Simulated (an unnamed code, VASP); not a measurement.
# Cross-check of SmS between VASP and the unnamed code

One calculation is typed for both programs; each brings its own data sets and cutoff. How far apart do they land?

Calculated with the unnamed code; plane waves, with VASP 6.6.1 beside it; band structure at HSE06.

In doubt: where a d or f shell is part filled, a hybrid can land on a higher state, so the values of those runs are not to be relied on; a part-filled 4f shell, where there is one, can sit in one of many states, so energies may not be the lowest and differences between runs may mislead; derivatives with an open 4f shell can jump between states, which bears on forces and vibrations.

## 1. The starting structure

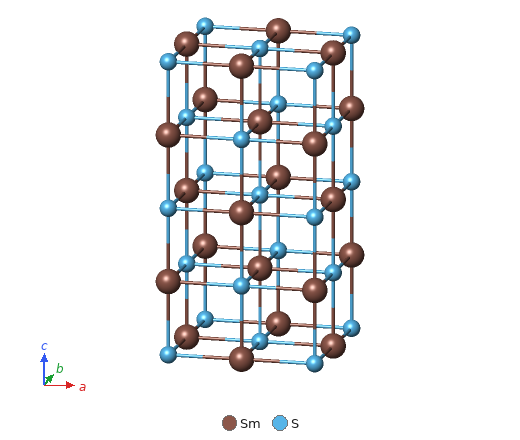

The starting structure, seen slightly off an axis (samarium brown, sulfur blue). 1×1×2 cells are drawn. This picture shows the conventional cell, with its axes. Some periodic images of atoms are drawn too.

Coordinates:

```cif
data_structure
_symmetry_space_group_name_H-M 'P 1'
_symmetry_Int_Tables_number 1
_cell_length_a 4.0036
_cell_length_b 4.0036
_cell_length_c 4.0036
_cell_angle_alpha 60.000
_cell_angle_beta 60.000
_cell_angle_gamma 60.000
_cell_volume 45.38
loop_
_atom_site_label
_atom_site_type_symbol
_atom_site_fract_x
_atom_site_fract_y
_atom_site_fract_z
_atom_site_occupancy
Sm1 Sm 0.50000 0.50000 0.50000 1
S2 S 0.00000 0.00000 0.00000 1
```

## 2. The unnamed code: band structure, HSE06

The unnamed code runs on its default PAW (the set named soft_2) files.

The same path points are solved in both programs, so levels can be compared one by one.

Input file input.yaml:

```yaml
crystal:
  lattice:
    - [0.0, 2.8310008525, 2.8310008525]
    - [2.8310008525, 0.0, 2.8310008525]
    - [2.8310008525, 2.8310008525, 0.0]
  atoms:
    - { symbol: Sm, position: [0.5, 0.5, 0.5], spin: 5.65 }
    - { symbol: S, position: [0.0, 0.0, 0.0], spin: -0.08 }
hamiltonian:
  xc: { exchange: pbe, correlation: pbe, exx: { coeff: 0.25, omega: 0.2 } }
  pseudopotentials: { kind: paw }
magnetization:
  spin_polarized: true
kpoints:
  mp_grid: { grid: [4, 4, 4] }
  band_path:
    path:
      - [0.0, 0.0, 0.0]
      - [0.5, 0.0, 0.5]
      - [0.5, 0.2, 0.7]
      - [0.4, 0.35, 0.75]
      - [0.15, 0.15, 0.3]
      - [0.2, 0.2, 0.2]
      - [0.55, 0.4, 0.55]
      - [0.6, 0.25, 0.65]
      - [0.5, 0.25, 0.75]
      - [0.5, 0.5, 0.5]
      - [0.375, 0.375, 0.75]
      - [0.5, 0.0, 0.5]
    npoints: 1
scf:
  occupations: { method: gaussian, width: 0.02 }
  n_extra_bands: 11
output:
  forces: true
  stress: true
  eigenvalues: true
```

On the command line:

```console
dft run input.yaml --threads 4 --pin off --max-ram 9216MiB --backend cpu --events-out ev --progress --plain --runs-dir out
```

Numbers of over 12 decimals in the logs are rounded to 6 here.

Output:

```text
Warning: output.stress: scf.convergence.dr2_threshold = 1e-7 eV (the SCF's general default) is looser than the 2e-10 eV advised for a printed stress (1e-10 eV for each atom of the cell: 2). What an SCF threshold leaves in a stress goes as its square root, and in the free energy as the threshold itself, and one threshold admits the most on a small cell: [figures from the program's tests cut] Set scf.convergence.dr2_threshold to 2e-10 eV or tighter. The threshold is an SCF's pass mark: one that does not reach it within its budget of iterations ends unconverged, or closes short of it on a stop that the run arms, and scf.convergence.dr2_threshold's page says what that costs each kind of run
Warning: output.stress: scf.exx.energy_threshold = 1e-6 eV is looser than the 2e-8 eV advised for a stress under a hybrid functional (1e-8 eV for each atom of the cell: 2). Every SCF of the exchange loop can meet its threshold on dr2 while the loop round them stops early: no threshold on dr2 bounds what that leaves in the stress. Set scf.exx.energy_threshold to 2e-8 eV or tighter. The threshold is the loop's pass mark: a loop that does not reach it within its budget of cycles ends unconverged, and scf.exx.energy_threshold's page has the law
scf.n_extra_bands = 11 over 11 filled bands (N_el = 22.0): the run solves 22 bands
Engine: dft, aarch64-unknown-linux-gnu
Pseudopotentials: kind: paw
Pseudopotential: Sm, paw, valence charge 16, recommended cutoff 420 eV (normal), Sm.paw
Pseudopotential: S, paw, valence charge 6, recommended cutoff 420 eV (normal), S.paw
Functional definition: unnamed
  parameter a_1 = 0.25
  parameter omega_1 = 0.2/angstrom
  exchange = pbe_x + (-a_1)*pbe_x_sr(omega_1) + a_1*exact_x_sr(omega_1)
  correlation = pbe_c
Crystal: 2 atoms, lattice volume = 45.378 Å³
Basis set: ecut = 420 eV, 893 PW (Γ), exchange–correlation on 54×54×54 points (8 copies of the dense FFT grid, shifted against one another)
Bands: 22, of which v1, the nominal top of the filled ones, is band 11 counted from 1 (10 counted from 0)
Symmetry: 48 space group operations
Space group: Fm-3m (ITA 225), of the structure as read, at distance tolerance 3.6e-5 Å
Magnetic group: BNS 225.116 (UNI 1618), of the structure as read, at distance tolerance 3.6e-5 Å
k-points: 8 of 64
Non-local potential: Sm, projectors of the file, l = 0: 3, l = 1: 2, l = 2: 2, l = 3: 3
Non-local potential: S, projectors of the file, l = 0: 2, l = 1: 2, l = 2: 2
PAW form: soft (Blöchl's): semilocal exchange-correlation on the pseudo side does not see the compensation charge
PAW frozen core: Sm, regenerated for the run's functional, and the local potential with it (the file was generated under x = pbe(κ = 0.804, μ = 0.219515), c = pbe(β = 0.066725))
PAW frozen core: S, regenerated for the run's functional, and the local potential with it (the file was generated under x = pbe(κ = 0.804, μ = 0.219515), c = pbe(β = 0.066725))
PAW one-centre angular grid: Sm, 590 points (default); XC on 64 Gauss nodes
PAW one-centre angular grid: S, 110 points (default); XC on 64 Gauss nodes
Initial density: superposition of atomic densities (chi_scale 0.1, normalization cell, long waves kept (reshape's long-wave potential 0.00 eV rms))
Starting moments: Σ|m| = 5.73 μB on 2 of 2 sites
Initial wavefunctions: pseudopotential atomic-orbital guess
Functional: x = pbe(κ = 0.804, μ = 0.219515), c = pbe(β = 0.066725), warm-up for x = pbe(κ = 0.804, μ = 0.219515) + 0.25 (exact − pbe) at short range (hse, ω = 0.2 Å⁻¹), c = pbe(β = 0.066725)
iter 1 solved again at ethr=9.39e-2 eV; its pass at ethr=1.00e-1 eV (dr2=2.07e1 eV) is discarded
SCF iter   1: F=—  HF=-9150.959509 eV  |F-HF|=—  |Δ(HF+E_count)|=         —  Δρ=3.60e-1 (↑3.60e-1 ↓1.78e-1)  dr2=2.07e1  dr2_m=2.95e1  M=6.656 μB ∫|m|=6.871 μB  β_m=0.30  ethr=9.39e-2  ⟨swp⟩=2.0  Hψ=1612  notcnv=0
preconditioner: auto → none  [insulator: Δε(μ)=0.088 eV  Ē_g=12.106 eV  σ=0.020 eV  W_gap=0.75  n_scr=14 (ndim 8)  ℏωp=24.7 eV  f_vac=0.000  D(μ)=8.43/eV (n_scr^D=168)]
SCF iter   2: F=—  HF=-9157.963239 eV  |F-HF|=—  |Δ(HF+E_count)|=    7.00e0  Δρ=3.93e-1 (↑3.93e-1 ↓1.45e-1)  dr2=1.19e2  dr2_m=7.95e0  M=2.968 μB ∫|m|=2.975 μB  β_m=0.30  ethr=9.39e-2  ⟨swp⟩=4.1  Hψ=973  notcnv=0
preconditioner: auto → Kerker (q_TF=auto, 2.418 Å⁻¹)  [metal: Δε(μ)=0.018 eV  Ē_g=13.238 eV  σ=0.020 eV  W_gap=0.45  n_scr=14 (ndim 8)  ℏωp=24.7 eV  f_vac=0.000  D(μ)=13.78/eV (n_scr^D=330)]
spin=Collinear: Kerker preconditioning applied to the charge; magnetization (m = ρ↑ − ρ↓) channel mixes plain (no charge-response kernel on spin).
SCF iter   3: F=—  HF=-9150.127415 eV  |F-HF|=—  |Δ(HF+E_count)|=    7.84e0  Δρ=2.05e-1 (↑2.05e-1 ↓1.43e-1)  dr2=2.18e0  dr2_m=1.26e1  M=6.000 μB ∫|m|=6.225 μB  β_m=0.30  ethr=9.39e-2  ⟨swp⟩=3.7  Hψ=852  notcnv=0
SCF iter   4: F=—  HF=-9150.568729 eV  |F-HF|=—  |Δ(HF+E_count)|=   4.41e-1  Δρ=1.49e-1 (↑1.49e-1 ↓9.86e-2)  dr2=1.38e0  dr2_m=6.32e0  M=6.000 μB ∫|m|=6.203 μB  β_m=0.30  ethr=9.90e-3  ⟨swp⟩=2.4  Hψ=714  notcnv=0
SCF iter   5: F=—  HF=-9150.883756 eV  |F-HF|=—  |Δ(HF+E_count)|=   3.15e-1  Δρ=7.41e-2 (↑2.28e-2 ↓7.41e-2)  dr2=2.11e0  dr2_m=7.32e-1  M=5.719 μB ∫|m|=5.797 μB  β_m=0.30  ethr=6.27e-3  ⟨swp⟩=3.7  Hψ=965  notcnv=0  defer=1
[...]
SCF iter  10: F=—  HF=-9153.638091 eV  |F-HF|=—  |Δ(HF+E_count)|=   5.46e-7  Δρ=3.45e-5 (↑3.45e-5 ↓6.90e-6)  dr2=1.99e-6  dr2_m=1.33e-7  M=5.999 μB ∫|m|=6.138 μB  β_m=0.61  ethr=2.33e-9  ⟨swp⟩=3.5  Hψ=703  notcnv=0
SCF iter  11: F=—  HF=-9153.638091 eV  |F-HF|=—  |Δ(HF+E_count)|=   8.21e-8  Δρ=1.08e-5 (↑1.08e-5 ↓1.60e-6)  dr2=1.45e-6  dr2_m=1.17e-8  M=5.999 μB ∫|m|=6.138 μB  β_m=0.81  ethr=2.24e-9  ⟨swp⟩=2.2  Hψ=542  notcnv=0
Mixer restart at iter 11: flushing history
SCF iter  12: F=—  HF=-9153.638098 eV  |F-HF|=—  |Δ(HF+E_count)|=   7.13e-6  Δρ=4.61e-5 (↑4.61e-5 ↓1.34e-5)  dr2=9.39e-7  dr2_m=2.61e-7  M=5.999 μB ∫|m|=6.139 μB  β_m=0.81  ethr=2.35e-10  ⟨swp⟩=4.6  Hψ=1079  notcnv=0
SCF iter  13: F=—  HF=-9153.638100 eV  |F-HF|=—  |Δ(HF+E_count)|=   1.25e-6  Δρ=7.11e-5 (↑7.11e-5 ↓1.16e-5)  dr2=2.87e-6  dr2_m=4.15e-7  M=5.999 μB ∫|m|=6.139 μB  β_m=0.56  ethr=2.35e-10  ⟨swp⟩=4.5  Hψ=1104  notcnv=0  recentre
SCF iter  14: F=—  HF=-9153.638099 eV  |F-HF|=—  |Δ(HF+E_count)|=   1.05e-6  Δρ=1.39e-5 (↑1.39e-5 ↓5.27e-6)  dr2=7.98e-8  dr2_m=3.04e-8  M=5.999 μB ∫|m|=6.139 μB  β_m=0.65  ethr=2.35e-10  ⟨swp⟩=4.4  Hψ=973  notcnv=0
SCF iter  15: F=-9153.638099 eV  HF=-9153.638099 eV  |F-HF|=7.15e-10  |Δ(HF+E_count)|=   4.30e-8  Δρ=2.67e-6 (↑1.34e-6 ↓2.67e-6)  dr2=3.01e-9  dr2_m=1.55e-9  M=5.999 μB ∫|m|=6.139 μB  ethr=2.35e-10  ⟨swp⟩=3.7  Hψ=662  notcnv=0
SCF 10 converged in 15 iterations: F = -9153.638099 eV  dr2 = 3.01e-9
  Residual-converged pass: ⟨swp⟩=3.6  Hψ=652  notcnv=0  max |occ|·‖R‖ = 2.3e-6 eV (tolerance 2.4e-6 eV)  dr2=3.26e-9  dr2_m=1.63e-9  dr2_onsite=5.41e-10  max |Δocc| = 3.1e-11
hybrid outer 9: dexx = +3.455e-4 eV, tail = 3.26e-2 eV, Δε = 5.68e-2 eV (about 1.13e1 eV left of the loop's levels)
Exchange kernel: α = 0.2500, screened, ω = 0.2000 Å⁻¹, Wigner–Seitz truncation, v(0) = 1102.9529 eV·Å³, q-mesh 4×4×4, nearest image of the exchange supercell L = 16.01 Å, pair-density grid 15×15×15, without the augmentation charges, whose exchange is taken in its separable form by FFT convolution over the k-point mesh (sized by the pseudopotential files, 24×24×24 at the most), smooth part of the exact exchange by density-matrix convolution
Frozen-core exchange: fock
SCF iter   1: F=—  HF=-9153.638099 eV  |F-HF|=—  |Δ(HF+E_count)|=         —  Δρ=7.09e-6 (↑7.09e-6 ↓3.39e-6)  dr2=2.62e-8  dr2_m=7.68e-9  M=5.999 μB ∫|m|=6.139 μB  β_m=0.30  ethr=1.99e-8  ⟨swp⟩=3.1  Hψ=736  notcnv=0
preconditioner: auto → none  [insulator: Δε(μ)=0.078 eV  Ē_g=15.725 eV  σ=0.020 eV  W_gap=0.99  n_scr=14 (ndim 8)  ℏωp=24.7 eV  f_vac=0.000  D(μ)=0.11/eV (n_scr^D=0)]
SCF iter   2: F=—  HF=-9153.638099 eV  |F-HF|=—  |Δ(HF+E_count)|=   1.87e-8  Δρ=4.08e-6 (↑4.08e-6 ↓2.66e-6)  dr2=6.54e-9  dr2_m=3.28e-9  M=5.999 μB ∫|m|=6.139 μB  β_m=0.44  ethr=1.11e-10  ⟨swp⟩=4.1  Hψ=760  notcnv=0
SCF iter   3: F=-9153.638099 eV  HF=-9153.638099 eV  |F-HF|=3.87e-9  |Δ(HF+E_count)|=   3.28e-9  Δρ=2.62e-6 (↑2.62e-6 ↓9.75e-7)  dr2=3.22e-9  dr2_m=5.70e-10  M=5.999 μB ∫|m|=6.139 μB  ethr=2.96e-11  ⟨swp⟩=3.7  Hψ=779  notcnv=0  defer=2
SCF 11 converged in 3 iterations: F = -9153.638099 eV  dr2 = 3.22e-9
  Residual-converged pass: ⟨swp⟩=2.6  Hψ=539  notcnv=0  max |occ|·‖R‖ = 2.4e-6 eV (tolerance 2.4e-6 eV)  dr2=3.22e-9  dr2_m=5.66e-10  dr2_onsite=2.98e-9  max |Δocc| = 4.9e-14
hybrid outer 10: dexx = +7.753e-9 eV, tail = 1.48e-8 eV, Δε = 7.97e-4 eV (about 3.40e-4 eV left of the loop's levels), ΔF = 1.21e-29 eV/Å (tail 6.66e-30)
at 5 of the mixer's solves, all of them in the SCFs whose states led to this one, it left a direction of its history that read negative out of its fit and stepped the other way along it
NSCF: frozen V_eff on 12 k-points
this state was not tested for a lower state beside it, because the functional holds exact exchange (a hybrid, or Hartree-Fock), whose exchange loop this test does not read (fock_operator); the stability check (scf.self_checks: high) cannot read this state: a pseudopotential is PAW: the check reads norm-conserving sets alone
hybrid SCF converged: 10 outer / 101 inner (+22 warm-up), last move |dexx| = 7.75e-9 eV, tail = 1.48e-8 eV
Magnetization: 5.9995 μB (13.9997 up, 8.0003 down)
Absolute magnetization: 6.1388 μB (∫|ρ↑−ρ↓|, with the PAW one-centre terms)
Spin contamination: 0.0136 ħ² per cell (⟨S²⟩ above its minimum at these occupations)
Per-site moments (μB) at R_I (Å): [(5.767689, 1.167788), (-0.061982, 1.167788)]
Free energy (F): -9153.638099 eV
Frozen-core exchange: fock
Harris-Foulkes:  -9153.638099 eV  (|F-HF|=3.87e-9)
Internal energy: -9153.638075 eV  (E = F + TS)
E sigma→0 (E₀):  -9153.638087 eV
Entropy (-TS):   -0.000023 eV (-0.012 meV/atom)
Fermi energy:    11.909932 eV
--- Per-component energies (eV) ---
  E_band       = 6.733873
  E_kinetic    = 442.894980
  E_local      = -1588.631769  (includes V_loc(G=0)·N_el)
  E_nonlocal   = 440.800014
  E_hartree    = 629.426745
  E_xc         = -220.007023
  E_vxc        = -224.713935  (∫ρ·V_xc dr)
  E_exx        = -57.831352  (= α·E_x^exact, valence–valence)
  E_paw        = -6831.892451  (= ΣΔE_a)
  E_vpaw       = -206.808595  (= ΣTr[D̂ρ^β])
  E_aug_tail   = 0.000002  (compensation charges beyond the density's cutoff)
  E_ewald      = -1968.453375
  E_core_change = 0.056153  (= ΣΔE_core)
  E_smearing   = -0.000023  (= −TS)
  E_closure    = 0.000000  (closes the sum)
  Σ components = -9153.638099   (vs F -9153.638099, Δ=0.00e0)
--- Forces (eV/Å), atoms counted from 1 ---
  atom   1  Sm     0.00000000    -0.00000000     0.00000000
  atom   2  S     -0.00000000     0.00000000    -0.00000000
  max |Σ_I F_I| component: 1.97e-29 eV/Å
--- Stress (GPa, compression-positive) ---
       11.094444       0.000000      -0.000000
        0.000000      11.094444      -0.000000
       -0.000000       0.000000      11.094444
  P = ⅓ Tr σ = 11.0944 GPa (110.944 kbar)
--- Band table (eV; the first three rows and the last of 16) ---
  k-point 0 ↑: bands = [... 7 lower, 8.6676, 10.8520, 10.8520, 10.8520, 12.3007, 12.3007, 12.3007, 13.6747, ... 7 higher]
  k-point 1 ↑: bands = [... 7 lower, 7.8969, 10.7290, 10.7290, 10.8536, 11.5374, 11.6580, 11.6580, 14.2350, ... 7 higher]
  k-point 2 ↑: bands = [... 7 lower, 7.2710, 10.6486, 10.6486, 10.8550, 11.3237, 11.4591, 11.4591, 15.8181, ... 7 higher]
  k-point 7 ↓: bands = [... 7 lower, 8.1147, 15.0646, 15.0646, 18.0465, 18.7211, 19.8941, 19.9313, 20.2653, ... 7 higher]
```

The job ended after 53 s (4 threads of Arm Neoverse V1, shared host; peak memory 0.7 GiB).

(Part 1 of 2 ends here.)

[Lines on the potential files, build, host, timing and source positions are cut from VASP's logs without a mark.]

[Logs are printed without paths, hosts, clocks, repeated set-up lines and the standing remarks that a program may print on its own settings, such as how far it seeks lower states.]

[Hosts, paths, dates, database ids (printed as entryN), source tags and the programs' standing remarks are cut or masked in the printed files.]
